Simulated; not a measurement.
**Ag: an energy map of one atom**

Aim: for Ag, map the energy of atom 1 (Ag) over a plane.

Computed with an electronic-structure code (DFT r2SCAN, scalar-relativistic, plane waves, PAW, unless a step's input says otherwise).

**1. Starting point**

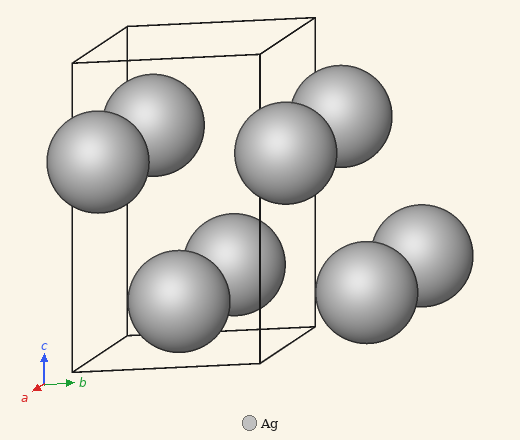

The starting structure, seen slightly off an axis (silver light grey). 2×2×1 cells are drawn.

As a file:

```cif
data_structure
_symmetry_space_group_name_H-M 'P6_3/mmc'
_symmetry_Int_Tables_number 194
_cell_length_a 2.9300
_cell_length_b 2.9300
_cell_length_c 4.7900
_cell_angle_alpha 90.000
_cell_angle_beta 90.000
_cell_angle_gamma 120.000
_cell_volume 35.61
loop_
_atom_site_label
_atom_site_type_symbol
_atom_site_symmetry_multiplicity
_atom_site_Wyckoff_symbol
_atom_site_fract_x
_atom_site_fract_y
_atom_site_fract_z
_atom_site_occupancy
Ag1 Ag 2 c 0.33333 0.66667 0.25000 1
```

The cell is taken as given, not relaxed at this level.

**2. The reference cell**

Reference values: F = -15207.6579 eV; pressure -3.13 GPa; largest force 0.000 eV/Å; gap on the mesh none (metal). It was computed beforehand with the settings of the runs below.

**3. The scan: an energy map of one atom**

Atom 1 (Ag) is moved by p along (0.000, 1.000, 0.000) and q along (0.000, 0.000, 1.000) (Å), all else fixed; its images in the other cells move with it. Points alike by symmetry are run once.

**4. p = -0.450, q = -0.450**

input.yaml reads:

```yaml
crystal:
  lattice:
    - [2.9299980804, 0.0, 0.0]
    - [-1.4649990402, 2.5374527707, 0.0]
    - [0.0, 0.0, 4.79]
  atoms:
    - { symbol: Ag, position: [0.2446617322, 0.4893234644, 0.1560542797] }
    - { symbol: Ag, position: [0.6666666667, 0.3333333333, 0.75] }
basis:
  ecutwfc: 300.0
kpoints:
  mp_grid: { grid: [9, 9, 6] }
hamiltonian:
  xc: r2scan
scf:
  occupations: { method: gaussian, width: 0.15 }
output:
  forces: true
  stress: true
  eigenvalues: true
```

Launch:

```bash
$ dft run input.yaml --threads 1 --pin off --max-ram 1536MiB --backend cpu --events-out ev --progress --plain --runs-dir out
```

What it wrote, cut to the lines that bear on the results:

```text
Warning: basis.ecutwfc = 300 eV is below the records' recommended 500 eV, and the density's cutoff is lower with it unless basis.ecutrho_ratio is high enough to keep the records' density cutoff: compare with a run at a higher cutoff
Warning: RAYON_NUM_THREADS=1 ignored (pool sized by the plan → 1); use --threads N
[...]
Pseudopotentials: kind: paw
Pseudopotential: Ag, paw, valence charge 19, recommended cutoff 500 eV (meta_gga), Ag.paw
Functional definition: r2SCAN
[...]
Crystal: 2 atoms, lattice volume = 35.612 Å³
Basis set: ecut = 300 eV, 391 PW (Γ), exchange–correlation on 72×72×120 points (64 copies of the dense FFT grid, shifted against one another)
Bands: 23, of which v1, the nominal top of the filled ones, is band 19 counted from 1 (18 counted from 0)
Symmetry: 4 space group operations
Space group: C2/m (ITA 12), of the structure as read, at distance tolerance 3.3e-5 Å
k-points: 140 of 486
[...]
SCF iter   1: F=—  HF=-15206.920858 eV  |F-HF|=—  |Δ(HF+E_count)|=         —  Δρ=1.10e-2  dr2=2.97e-2  dr2_τ=8.74e-3  ethr=1.77e-3  ⟨swp⟩=4.3  Hψ=11571  notcnv=0
[...]
SCF iter   8: F=-15206.923980 eV  HF=-15206.923980 eV  |F-HF|=5.02e-9  |Δ(HF+E_count)|=   3.03e-7  Δρ=7.63e-6  dr2=3.72e-8  dr2_τ=6.27e-10  ethr=2.63e-10  ⟨swp⟩=5.3  Hψ=12968  notcnv=0
[...]
SCF converged after 8 iterations
Free energy (F): -15206.923980 eV
[...]
E sigma→0 (E₀):  -15206.921960 eV
Entropy (-TS):   -0.004040 eV (-2.020 meV/atom)
Fermi energy:    16.711841 eV
[...]
--- Forces (eV/Å), atoms counted from 1 ---
  atom   1  Ag     0.00000000     0.51283210     3.58835915
  atom   2  Ag     0.00000000    -0.51283210    -3.58835915
[...]
--- Stress (GPa, compression-positive) ---
       12.843606       0.000000       0.000000
        0.000000      -1.738884       4.389282
        0.000000       4.389282      22.567702
  P = ⅓ Tr σ = 11.2241 GPa (112.241 kbar)
--- Band table (eV; the first three rows and the last of 140) ---
  k-point 0: bands = ["-78.3394", "-78.2824", "-41.1231", "-40.9547", "-40.8470", "-40.8294", "-40.8117", "-40.7872", "8.6749", "9.4252", "10.7320", "10.7939", "11.0500", "11.3747", "11.9581", "11.9835", "12.5170", "12.6541", "13.7114", "16.6586", "19.3771", "31.9127", "33.2053"]
[...]
```

Wall time 13 s (1 thread of Arm Neoverse N1, shared host); peak memory 0.42 GiB.

**5. p = -0.450, q = 0.000**

input.yaml, as its differences from that of step 4:

```diff
@@ -6,3 +6,3 @@
   atoms:
-    - { symbol: Ag, position: [0.2446617322, 0.4893234644, 0.1560542797] }
+    - { symbol: Ag, position: [0.2446617322, 0.4893234644, 0.25] }
     - { symbol: Ag, position: [0.6666666667, 0.3333333333, 0.75] }
```

Launch:

```bash
$ dft run input.yaml --threads 1 --pin off --max-ram 1536MiB --backend cpu --events-out ev --progress --plain --runs-dir out
```

What it wrote, cut to the lines that bear on the results:

```text
Warning: basis.ecutwfc = 300 eV is below the records' recommended 500 eV, and the density's cutoff is lower with it unless basis.ecutrho_ratio is high enough to keep the records' density cutoff: compare with a run at a higher cutoff
Warning: RAYON_NUM_THREADS=1 ignored (pool sized by the plan → 1); use --threads N
[...]
Pseudopotentials: kind: paw
Pseudopotential: Ag, paw, valence charge 19, recommended cutoff 500 eV (meta_gga), Ag.paw
Functional definition: r2SCAN
[...]
Crystal: 2 atoms, lattice volume = 35.612 Å³
Basis set: ecut = 300 eV, 391 PW (Γ), exchange–correlation on 72×72×120 points (64 copies of the dense FFT grid, shifted against one another)
Bands: 23, of which v1, the nominal top of the filled ones, is band 19 counted from 1 (18 counted from 0)
Symmetry: 8 space group operations
Space group: Cmcm (ITA 63), of the structure as read, at distance tolerance 3.3e-5 Å
k-points: 100 of 486
[...]
SCF iter   1: F=—  HF=-15207.608610 eV  |F-HF|=—  |Δ(HF+E_count)|=         —  Δρ=1.13e-2  dr2=2.96e-2  dr2_τ=4.08e-3  ethr=1.77e-3  ⟨swp⟩=4.3  Hψ=8237  notcnv=0
[...]
SCF iter   6: F=-15207.608815 eV  HF=-15207.608815 eV  |F-HF|=8.33e-10  |Δ(HF+E_count)|=   5.93e-7  Δρ=3.45e-6  dr2=2.50e-9  dr2_τ=7.03e-10  ethr=2.63e-10  ⟨swp⟩=5.4  Hψ=9442  notcnv=0
[...]
SCF converged after 6 iterations
Free energy (F): -15207.608815 eV
[...]
E sigma→0 (E₀):  -15207.606375 eV
Entropy (-TS):   -0.004879 eV (-2.439 meV/atom)
Fermi energy:    16.449066 eV
[...]
--- Forces (eV/Å), atoms counted from 1 ---
  atom   1  Ag     0.00000000     0.13418714     0.00000000
  atom   2  Ag     0.00000000    -0.13418714     0.00000000
[...]
--- Stress (GPa, compression-positive) ---
       -1.416071       0.000000       0.000000
        0.000000      -5.542693       0.000000
        0.000000       0.000000       0.458459
  P = ⅓ Tr σ = -2.1668 GPa (-21.668 kbar)
--- Band table (eV; the first three rows and the last of 100) ---
  k-point 0: bands = ["-78.2420", "-78.2252", "-40.9323", "-40.8123", "-40.7734", "-40.7691", "-40.7684", "-40.7681", "8.7874", "9.9065", "10.9940", "11.3714", "11.5808", "11.6587", "11.8023", "11.8146", "12.4271", "12.5686", "13.3513", "16.2312", "19.8796", "32.1075", "33.1868"]
[...]
```

Wall time 8.4 s (1 thread of Arm Neoverse N1, shared host); peak memory 0.41 GiB.

**6. Point p = 0.000, q = -0.450**

input.yaml, as its differences from that of step 5:

```diff
@@ -6,3 +6,3 @@
   atoms:
-    - { symbol: Ag, position: [0.2446617322, 0.4893234644, 0.25] }
+    - { symbol: Ag, position: [0.3333333333, 0.6666666667, 0.1560542797] }
     - { symbol: Ag, position: [0.6666666667, 0.3333333333, 0.75] }
```

Launch:

```bash
$ dft run input.yaml --threads 1 --pin off --max-ram 1536MiB --backend cpu --events-out ev --progress --plain --runs-dir out
```

What it wrote, cut to the lines that bear on the results:

```text
Warning: basis.ecutwfc = 300 eV is below the records' recommended 500 eV, and the density's cutoff is lower with it unless basis.ecutrho_ratio is high enough to keep the records' density cutoff: compare with a run at a higher cutoff
Warning: RAYON_NUM_THREADS=1 ignored (pool sized by the plan → 1); use --threads N
[...]
Pseudopotentials: kind: paw
Pseudopotential: Ag, paw, valence charge 19, recommended cutoff 500 eV (meta_gga), Ag.paw
Functional definition: r2SCAN
[...]
Crystal: 2 atoms, lattice volume = 35.612 Å³
Basis set: ecut = 300 eV, 391 PW (Γ), exchange–correlation on 72×72×120 points (64 copies of the dense FFT grid, shifted against one another)
Bands: 23, of which v1, the nominal top of the filled ones, is band 19 counted from 1 (18 counted from 0)
Symmetry: 12 space group operations
Space group: P-3m1 (ITA 164), of the structure as read, at distance tolerance 3.3e-5 Å
k-points: 62 of 486
[...]
SCF iter   1: F=—  HF=-15207.092868 eV  |F-HF|=—  |Δ(HF+E_count)|=         —  Δρ=1.10e-2  dr2=3.13e-2  dr2_τ=7.47e-3  ethr=1.77e-3  ⟨swp⟩=4.4  Hψ=5123  notcnv=0
[...]
SCF iter   7: F=-15207.095164 eV  HF=-15207.095164 eV  |F-HF|=6.19e-9  |Δ(HF+E_count)|=   3.57e-7  Δρ=3.39e-6  dr2=2.58e-9  dr2_τ=2.12e-10  ethr=2.63e-10  ⟨swp⟩=5.3  Hψ=5757  notcnv=0
[...]
SCF converged after 7 iterations
Free energy (F): -15207.095164 eV
[...]
E sigma→0 (E₀):  -15207.094016 eV
Entropy (-TS):   -0.002297 eV (-1.148 meV/atom)
Fermi energy:    16.721211 eV
[...]
--- Forces (eV/Å), atoms counted from 1 ---
  atom   1  Ag     0.00000000    -0.00000000     2.97346923
  atom   2  Ag    -0.00000000     0.00000000    -2.97346923
[...]
--- Stress (GPa, compression-positive) ---
        5.305267      -0.000000       0.000000
       -0.000000       5.305267      -0.000000
        0.000000      -0.000000      17.255709
  P = ⅓ Tr σ = 9.2887 GPa (92.887 kbar)
--- Band table (eV; the first three rows and the last of 62) ---
  k-point 0: bands = ["-78.3197", "-78.2737", "-41.0608", "-40.8844", "-40.8844", "-40.8156", "-40.8156", "-40.7931", "8.6653", "9.5164", "11.0311", "11.0311", "11.1130", "11.1130", "11.6024", "12.2425", "12.2425", "13.2278", "13.2278", "16.6466", "19.3407", "32.1776", "34.6289"]
[...]
```

Wall time 5.8 s (1 thread of Arm Neoverse N1, shared host); peak memory 0.38 GiB.

**7. At p = 0.450, q = -0.450**

input.yaml, as its differences from that of step 6:

```diff
@@ -6,3 +6,3 @@
   atoms:
-    - { symbol: Ag, position: [0.3333333333, 0.6666666667, 0.1560542797] }
+    - { symbol: Ag, position: [0.4220049345, 0.844009869, 0.1560542797] }
     - { symbol: Ag, position: [0.6666666667, 0.3333333333, 0.75] }
```

Launch:

```bash
$ dft run input.yaml --threads 1 --pin off --max-ram 1536MiB --backend cpu --events-out ev --progress --plain --runs-dir out
```

What it wrote, cut to the lines that bear on the results:

```text
Warning: basis.ecutwfc = 300 eV is below the records' recommended 500 eV, and the density's cutoff is lower with it unless basis.ecutrho_ratio is high enough to keep the records' density cutoff: compare with a run at a higher cutoff
Warning: RAYON_NUM_THREADS=1 ignored (pool sized by the plan → 1); use --threads N
[...]
Pseudopotentials: kind: paw
Pseudopotential: Ag, paw, valence charge 19, recommended cutoff 500 eV (meta_gga), Ag.paw
Functional definition: r2SCAN
[...]
Crystal: 2 atoms, lattice volume = 35.612 Å³
Basis set: ecut = 300 eV, 391 PW (Γ), exchange–correlation on 72×72×120 points (64 copies of the dense FFT grid, shifted against one another)
Bands: 23, of which v1, the nominal top of the filled ones, is band 19 counted from 1 (18 counted from 0)
Symmetry: 4 space group operations
Space group: C2/m (ITA 12), of the structure as read, at distance tolerance 3.3e-5 Å
k-points: 140 of 486
[...]
SCF iter   1: F=—  HF=-15206.707215 eV  |F-HF|=—  |Δ(HF+E_count)|=         —  Δρ=1.10e-2  dr2=2.97e-2  dr2_τ=1.04e-2  ethr=1.77e-3  ⟨swp⟩=4.3  Hψ=11543  notcnv=0
[...]
SCF iter   8: F=-15206.711422 eV  HF=-15206.711422 eV  |F-HF|=5.65e-9  |Δ(HF+E_count)|=   2.61e-7  Δρ=7.31e-6  dr2=3.55e-8  dr2_τ=5.82e-10  ethr=2.63e-10  ⟨swp⟩=5.3  Hψ=12992  notcnv=0
[...]
SCF converged after 8 iterations
Free energy (F): -15206.711422 eV
[...]
E sigma→0 (E₀):  -15206.709464 eV
Entropy (-TS):   -0.003915 eV (-1.958 meV/atom)
Fermi energy:    16.704852 eV
[...]
--- Forces (eV/Å), atoms counted from 1 ---
  atom   1  Ag     0.00000000    -1.89925615     4.42823967
  atom   2  Ag     0.00000000     1.89925615    -4.42823967
[...]
--- Stress (GPa, compression-positive) ---
       -1.105194       0.000000       0.000000
        0.000000      11.688176     -15.936963
        0.000000     -15.936963      30.530273
  P = ⅓ Tr σ = 13.7044 GPa (137.044 kbar)
--- Band table (eV; the first three rows and the last of 140) ---
  k-point 0: bands = ["-78.3574", "-78.2853", "-41.2484", "-40.8932", "-40.8564", "-40.8549", "-40.8401", "-40.7423", "8.6888", "9.4785", "10.3583", "11.0203", "11.1359", "11.2841", "11.7445", "12.0410", "12.6153", "12.7537", "13.4762", "16.6718", "19.4121", "32.0912", "33.5870"]
[...]
```

It took 13 s on 1 thread of Arm Neoverse N1, shared host; peak memory 0.42 GiB.

(Continued in part 2 of 2.)
